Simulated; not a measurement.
**Single-point calculation, with input and output: SiH$_{4}$SO**

SiH$_{4}$SO, computed with RKS PBE0-D4/def2-TZVPP.

The geometry comes from this level: PBE0-D4/def2-TZVP.

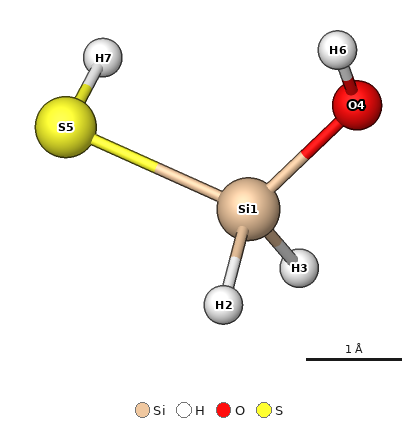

**Figure 1.** The input geometry (ball-and-stick view, seen at a tilt; atoms are numbered from 1 in the order of the input). Bond lengths as drawn: H–O 0.96 Å, H–S 1.34 Å, H–Si 1.48 Å, O–Si 1.64 Å and S–Si 2.13 Å.

The input:
```yaml
crystal:
  periodic: [false, false, false]
  atoms:
    - {symbol: Si, position_ang: [-0.739537, 0.808891, -0.450655]}
    - {symbol: H, position_ang: [-0.679048, 2.266337, -0.176389]}
    - {symbol: H, position_ang: [-1.764185, 0.482534, -1.464281]}
    - {symbol: O, position_ang: [-1.173513, -0.065614, 0.869362]}
    - {symbol: S, position_ang: [1.227140, 0.373272, -1.151896]}
    - {symbol: H, position_ang: [-0.570730, -0.063882, 1.615175]}
    - {symbol: H, position_ang: [0.941149, -0.894641, -1.495014]}
basis:
  gaussian: {orbitals: def2-TZVPP}
hamiltonian: {xc: pbe0, dispersion: d4}
output: {orbitals: {seedname: orbitals}}
```

Launch command:
```bash
dft run in.yaml --threads 4 --pin off --events-out ev --progress --plain --max-ram 9574MiB
```

What the program printed:
```
Functional definition: PBE0
  name "PBE0"
  cite "Adamo & Barone, J. Chem. Phys. 110, 6158 (1999) doi:10.1063/1.478522"
  cite "Perdew, Burke & Ernzerhof, Phys. Rev. Lett. 77, 3865 (1996) doi:10.1103/PhysRevLett.77.3865"
  parent pbe
  parameter a = 0.25
  parameter kappa = 0.804
  parameter beta = 0.06672455060314922
  exchange = (1 - a)*pbe_x(kappa = kappa, mu = beta*pi^2/3) + a*exact_x
  correlation = pbe_c(beta = beta)
993 factors; their error is unknown
mean field evaluation 1: about -20815.1953 eV, gradient 5.2e1 eV
mean field evaluation 2: about -20807.1397 eV, gradient 8.4e1 eV
mean field evaluation 4: about -20819.4555 eV, gradient 2.6e0 eV
mean field evaluation 8: about -20819.4695 eV, gradient 2.6e-2 eV
mean field -20819.49990475 eV, -765.1025095358 hartree, gradient 7.1e-5 eV, S^2 0.000000; 0 other end points of the search recorded, 0 dependent functions left out
reference -20819.49993108 eV, -765.1025105032 hartree; 21, 21 occupied and 150, 150 virtual orbitals, 993 factors
Total energy: -20819.60929215 eV, -765.1065294485 hartree
```

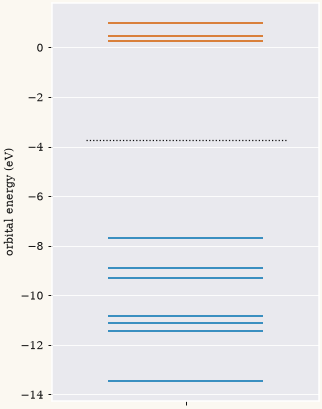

**Figure 2.** Orbital energies near the frontier; the dotted line parts filled from empty levels, and levels within 0.02 eV of each other stand side by side. Highest filled −7.70 eV, lowest empty 0.26 eV, 7.96 eV apart.

Results in brief:

- outcome: converged
- total energy: −20819.6093 eV
- mean-field energy: −20819.4999 eV
- dispersion energy: −0.1094 eV
- SCF solution under orbital rotations: stable
- HOMO: −7.70 eV
- LUMO: 0.26 eV
- hardware: 4 threads of Arm Neoverse V1, 23 GiB of memory available, shared host
- wall time: 1.4 s (CPU time 4.9 s)
- peak memory: 0.45 GiB
